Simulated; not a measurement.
# ScBi: phonons at three volumes

ScBi, cubic, space group Fm3̄m (No. 225); a = 5.941 Å. Phonons computed with PBEsol in the unnamed code at this volume V and at 0.97 and 1.03 V.

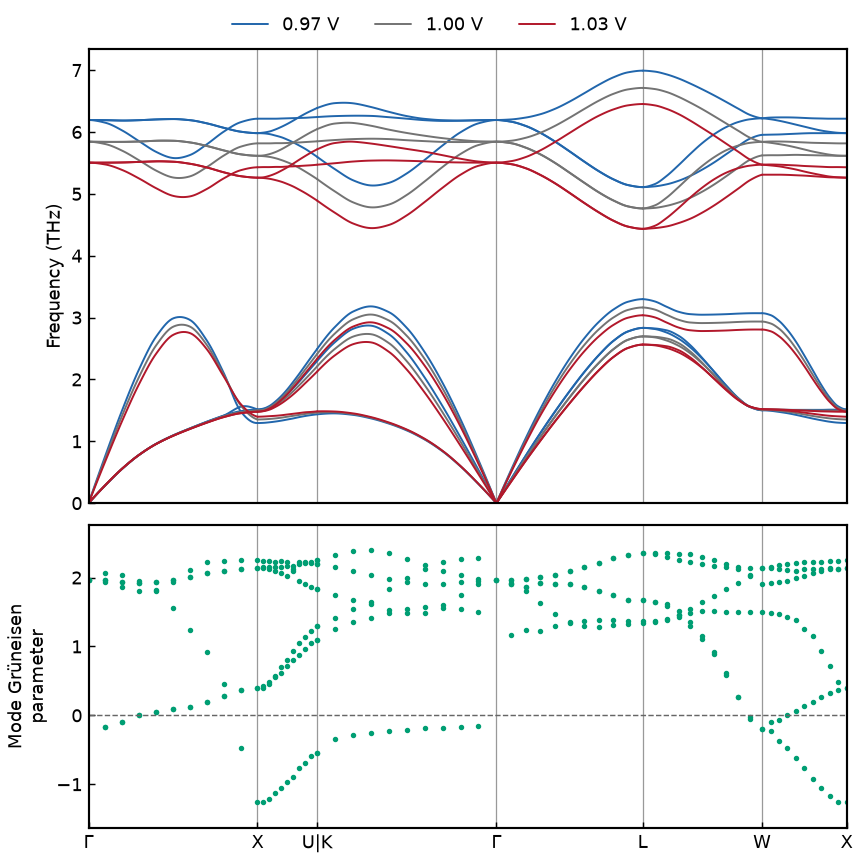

From 97 to 103 % of the volume the highest frequency goes from 6.99 THz to 6.45 THz. Not every branch softens on expansion: branch 1 between K and Γ, about 30 % of the way from K hardens. The lower panel gives the mode Grüneisen parameters, −d ln ω / d ln V, one dot for each branch and wavevector. Their median on this path is 1.81. The lowest, −1.3, is negative: that mode hardens when the crystal expands.

The structure is taken as given: this run doesn't tell whether it is the form that the compound takes at room conditions.

Wall times in the study that this comes from, which may hold more runs than are used here (unnamed code, PBEsol, ScBi, 2 atoms, cutoff 420 eV), all on 4 threads of Arm Neoverse V1, shared host:

| run | k-mesh | q-mesh | runs | wall time |
| --- | --- | --- | --- | --- |
| SCF | 6×6×6 | – | 1 | 0.56 s |
| cell relaxation | 12×12×12 | – | 2 | 2.6 to 5.8 s each |
| DFPT phonons | 12×12×12 | – | 1 | 13 s |
| DFPT phonons | 12×12×12 | 4×4×4 | 3 | 5.9 to 6.3 min each |
| SCF | 12×12×12 | – | 2 | 1.2 to 1.5 s each |
